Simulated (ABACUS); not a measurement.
**Band-structure run of BN (part 1 of 2)**

BN (P6₃mc, 4 atoms in the cell), computed with Kohn-Sham DFT of a periodic cell, PBEsol, PseudoDojo NC SR 0.4.1 PBE standard, no spin polarisation (ABACUS 3.10.1).

The structure derives from a Materials Project entry.

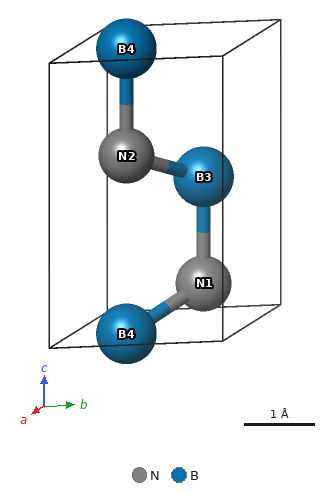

**Figure 1.** The structure (ball-and-stick view of the cell of the calculation, seen slightly off an axis; atoms are numbered from 1 in the order of the input). An atom can appear more than once, as a periodic image. Near neighbours in the periodic cell (some may lie outside the picture): N has 4 B at 1.57 to 1.58 Å; B has 4 N at 1.57 to 1.58 Å.

Input file
```
INPUT_PARAMETERS
suffix              BN
calculation         scf
basis_type          pw
pseudo_dir          ./
latname             hexagonal
symmetry            1
dft_functional      pbesol
ecutwfc             84
pseudo_rcut         7
nspin               1
nbands              18
ks_solver           dav
smearing_method     fd
smearing_sigma      0.00367493
scf_thr             1e-08
scf_nmax            100
mixing_type         broyden
mixing_beta         0.7
cal_force           1
cal_stress          1
out_chg             1
out_pot             2
out_elf             1
```

File STRU
```
ATOMIC_SPECIES
N 14.0070 N.upf
B 10.8100 B.upf

LATTICE_CONSTANT
4.8262463860

LATTICE_PARAMETERS
1.6550332659

ATOMIC_POSITIONS
Direct

N
0.0
2
0.3333333333 0.6666666667 0.1252760000 1 1 1
0.6666666667 0.3333333333 0.6252760000 1 1 1

B
0.0
2
0.3333333333 0.6666666667 0.4997240000 1 1 1
0.6666666667 0.3333333333 0.9997240000 1 1 1
```

File KPT
```
K_POINTS
0
Gamma
10 10 5 0 0 0
```

Run on 4 threads of AMD EPYC (Zen 5), 64 GiB of memory available, shared host.

Run as:
```bash
OMP_NUM_THREADS=1 mpirun -np 4 abacus > log
```

Output
```
ABACUS v3.10.1

               Atomic-orbital Based Ab-initio Computation at UStc

 ------------------------------------------------------------------------------------

 READING GENERAL INFORMATION
                           global_out_dir = OUT.BN/
                           global_in_card = INPUT
                               pseudo_dir = ./
                              orbital_dir =
                                    DSIZE = 4
                                    GSIZE = 1

 READING UNITCELL INFORMATION
                                    ntype = 2
                  lattice constant (Bohr) = 4.82625
              lattice constant (Angstrom) = 2.55394

 READING ATOM TYPE 1
                               atom label = N
                      L=0, number of zeta = 1
                      L=1, number of zeta = 1
                      L=2, number of zeta = 1
             number of atom for this type = 2

 READING ATOM TYPE 2
                               atom label = B
                      L=0, number of zeta = 1
                      L=1, number of zeta = 1
                      L=2, number of zeta = 1
             number of atom for this type = 2

                        TOTAL ATOM NUMBER = 4
DIRECT COORDINATES
    atom                   x                   y                   z     mag                  vx                  vy                  vz
taud_N1            0.3333333333        0.6666666667        0.1252760000  0.0000        0.0000000000        0.0000000000        0.0000000000
taud_N2            0.6666666667        0.3333333333        0.6252760000  0.0000        0.0000000000        0.0000000000        0.0000000000
taud_B1            0.3333333333        0.6666666667        0.4997240000  0.0000        0.0000000000        0.0000000000        0.0000000000
taud_B2            0.6666666667        0.3333333333        0.9997240000  0.0000        0.0000000000        0.0000000000        0.0000000000

                          Volume (Bohr^3) = 161.126
                             Volume (A^3) = 23.8764

 Lattice vectors: (Cartesian coordinate: in unit of a_0)
                   +1                  +0                  +0
                 -0.5           +0.866025                  +0
                   +0                  +0            +1.65503
 Reciprocal vectors: (Cartesian coordinate: in unit of 2 pi/a_0)
                   +1            +0.57735                  -0
                   -0             +1.1547                  -0
                   +0                  -0           +0.604217
 The esolver type has been set to : ksdft_pw

                PAO radial cut off (Bohr) = 7

 Read in pseudopotential file is N.upf
                     pseudopotential type = NC
          exchange-correlation functional = PBE
                 nonlocal core correction = 1
                        valence electrons = 5
                                     lmax = 1
                           number of zeta = 2
                     number of projectors = 4
                           L of projector = 0
                           L of projector = 0
                           L of projector = 1
                           L of projector = 1
 XC functional updated to : pbesol
          exchange-correlation functional = PBESOL
                PAO radial cut off (Bohr) = 7

 Read in pseudopotential file is B.upf
                     pseudopotential type = NC
          exchange-correlation functional = PBE
                 nonlocal core correction = 1
                        valence electrons = 3
                                     lmax = 1
                           number of zeta = 2
                     number of projectors = 4
                           L of projector = 0
                           L of projector = 0
                           L of projector = 1
                           L of projector = 1
 XC functional updated to : pbesol
          exchange-correlation functional = PBESOL
     initial pseudo atomic orbital number = 16

 SETUP THE ELECTRONS NUMBER
             electron number of element N = 5
       total electron number of element N = 10
             electron number of element B = 3
       total electron number of element B = 6
            AUTOSET number of electrons:  = 16
                           occupied bands = 8
                                   NBANDS = 18
                                   NLOCAL = 36

 SETUP THE PLANE WAVE BASIS
 energy cutoff for charge/potential (unit:Ry) = 336
            fft grid for charge/potential = [ 30, 30, 48 ]
                        fft grid division = [ 1, 1, 1 ]
        big fft grid for charge/potential = [ 30, 30, 48 ]
                                     nbxx = 10800
                                     nrxx = 10800

 SETUP PLANE WAVES FOR CHARGE/POTENTIAL
                    number of plane waves = 16733
                         number of sticks = 547

 PARALLEL PW FOR CHARGE/POTENTIAL
     PROC   COLUMNS(POT)             PW
        1            137           4185
        2            136           4182
        3            137           4183
        4            137           4183
 --------------- sum -------------------
        4            547          16733
                            number of |g| = 777
                                  max |g| = 198.031
                                  min |g| = 1.33333

----------- Double Check Mixing Parameters Begin ------------
mixing_type: broyden
mixing_beta: 0.7
mixing_gg0: 1
mixing_gg0_min: 0.1
mixing_ndim: 8
----------- Double Check Mixing Parameters End ------------

 LATTICE VECTORS: (CARTESIAN COORDINATE: IN UNIT OF A0)
                   +1                  +0                  +0
                 -0.5           +0.866025                  +0
                   +0                  +0            +1.65503
                       right hand lattice = 1
                                   NORM_A = 1
                                   NORM_B = 1
                                   NORM_C = 1.65503
                           ALPHA (DEGREE) = 90
                           BETA  (DEGREE) = 90
                           GAMMA (DEGREE) = 120

 The lattice vectors have been changed (STRU_SIMPLE.cif)

(for optimal symmetric configuration:)
                             BRAVAIS TYPE = 4
                     BRAVAIS LATTICE NAME = 04. Hexagonal cell
                                    ibrav = 4
                                    IBRAV = 4
                                  BRAVAIS = HEXAGONAL CELL
                       LATTICE CONSTANT A = 1
                                C/A RATIO = 1.65503
Original cell was already a primitive cell.
                        ROTATION MATRICES = 24
              PURE POINT GROUP OPERATIONS = 6
                   SPACE GROUP OPERATIONS = 12
                                       C2 = 0
                                       C3 = 2
                                       C4 = 0
                                       C6 = 0
                                       S1 = 3
                                       S3 = 0
                                       S4 = 0
                                       S6 = 0
                              POINT GROUP = C_3v
                                       C2 = 1
                                       C3 = 2
                                       C4 = 0
                                       C6 = 2
                                       S1 = 6
                                       S3 = 0
                                       S4 = 0
                                       S6 = 0
               POINT GROUP IN SPACE GROUP = C_6v

 SETUP K-POINTS
                                    nspin = 1
                   Input type of k points = Monkhorst-Pack(Gamma)
                                   nkstot = 500
                       right hand lattice = 1
(for reciprocal lattice: )
                             BRAVAIS TYPE = 4
                     BRAVAIS LATTICE NAME = 04. Hexagonal cell
                                    ibrav = 4
                       right hand lattice = 1
(for k-lattice: )
                             BRAVAIS TYPE = 4
                     BRAVAIS LATTICE NAME = 04. Hexagonal cell
                                    ibrav = 4
                       right hand lattice = 1
                        ROTATION MATRICES = 24
                               nkstot_ibz = 42
K-POINTS REDUCTION ACCORDING TO SYMMETRY
     IBZ    DIRECT_X    DIRECT_Y    DIRECT_Z  WEIGHT  ibz2bz
       1  0.00000000  0.00000000  0.00000000  0.0020       0
       2 -0.10000000  0.10000000  0.00000000  0.0120       1
       3 -0.20000000  0.20000000  0.00000000  0.0120       2
       4 -0.30000000  0.30000000  0.00000000  0.0120       3
       5 -0.40000000  0.40000000  0.00000000  0.0120       4
       6  0.50000000  0.50000000  0.00000000  0.0060       5
       7 -0.10000000  0.20000000  0.00000000  0.0120      11
       8 -0.20000000  0.30000000  0.00000000  0.0240      12
       9 -0.30000000  0.40000000  0.00000000  0.0240      13
      10  0.50000000  0.40000000  0.00000000  0.0240      14
      11 -0.20000000  0.40000000  0.00000000  0.0120      22
      12  0.50000000  0.30000000  0.00000000  0.0240      23
      13  0.40000000  0.40000000  0.00000000  0.0120      24
      14  0.40000000  0.30000000  0.00000000  0.0120      33
      15  0.00000000  0.00000000  0.20000000  0.0040     100
      16 -0.10000000  0.10000000  0.20000000  0.0240     101
      17 -0.20000000  0.20000000  0.20000000  0.0240     102
      18 -0.30000000  0.30000000  0.20000000  0.0240     103
      19 -0.40000000  0.40000000  0.20000000  0.0240     104
      20  0.50000000  0.50000000  0.20000000  0.0120     105
      21 -0.10000000  0.20000000  0.20000000  0.0240     111
      22 -0.20000000  0.30000000  0.20000000  0.0480     112
      23 -0.30000000  0.40000000  0.20000000  0.0480     113
      24  0.50000000  0.40000000  0.20000000  0.0480     114
      25 -0.20000000  0.40000000  0.20000000  0.0240     122
      26  0.50000000  0.30000000  0.20000000  0.0480     123
      27  0.40000000  0.40000000  0.20000000  0.0240     124
      28  0.40000000  0.30000000  0.20000000  0.0240     133
      29  0.00000000  0.00000000  0.40000000  0.0040     200
      30 -0.10000000  0.10000000  0.40000000  0.0240     201
[... 12 further k points ...]

                               nkstot now = 42
[... K-POINTS DIRECT COORDINATES: 42 rows ...]

           k-point number in this process = 42
       minimum distributed K point number = 42
[... stars of the k points ...]

[... K-POINTS CARTESIAN COORDINATES: 42 rows ...]

[... K-POINTS DIRECT COORDINATES: 42 rows ...]

 SETUP PLANE WAVES FOR WAVE FUNCTIONS
     energy cutoff for wavefunc (unit:Ry) = 84
              fft grid for wave functions = [ 30, 30, 48 ]
                    number of plane waves = 3099
                         number of sticks = 169

 PARALLEL PW FOR WAVE FUNCTIONS
     PROC   COLUMNS(POT)             PW
        1             42            776
        2             42            776
        3             42            774
        4             43            773
 --------------- sum -------------------
        4            169           3099

 SETUP NONLOCAL PSEUDOPOTENTIALS IN PLANE WAVE BASIS
 N non-local projectors:
 projector 1 L=0
 projector 2 L=0
 projector 3 L=1
 projector 4 L=1
 B non-local projectors:
 projector 1 L=0
 projector 2 L=0
 projector 3 L=1
 projector 4 L=1
      TOTAL NUMBER OF NONLOCAL PROJECTORS = 32

 Init Non-Local PseudoPotential table :
 Init Non-Local-Pseudopotential done.

                                     npwx = 526

 Make real space PAO into reciprocal space.
       max mesh points in Pseudopotential = 701
     dq(describe PAO in reciprocal space) = 0.01
                                    max q = 1104

 number of pseudo atomic orbitals for N is 2
WARNING: norm of atomic wavefunction # 2 of atomic type N is 0.9999, renormalized

 number of pseudo atomic orbitals for B is 2
WARNING: norm of atomic wavefunction # 1 of atomic type B is 0.999868, renormalized
WARNING: norm of atomic wavefunction # 2 of atomic type B is 0.997328, renormalized

 -------------------------------------------
 SELF-CONSISTENT
 -------------------------------------------
                                 init_chg = atomic

 PW ALGORITHM --------------- ION=   1  ELEC=   1--------------------------------

 Density error is 0.386379476805
                          Error Threshold = 0.01
```

The PBEsol band structure behind this (4 atoms in its input) took 3.6 s of wall time on 4 MPI ranks of AMD EPYC 9R45 (Zen 5). The machine was shared with other jobs, which can slow a run.
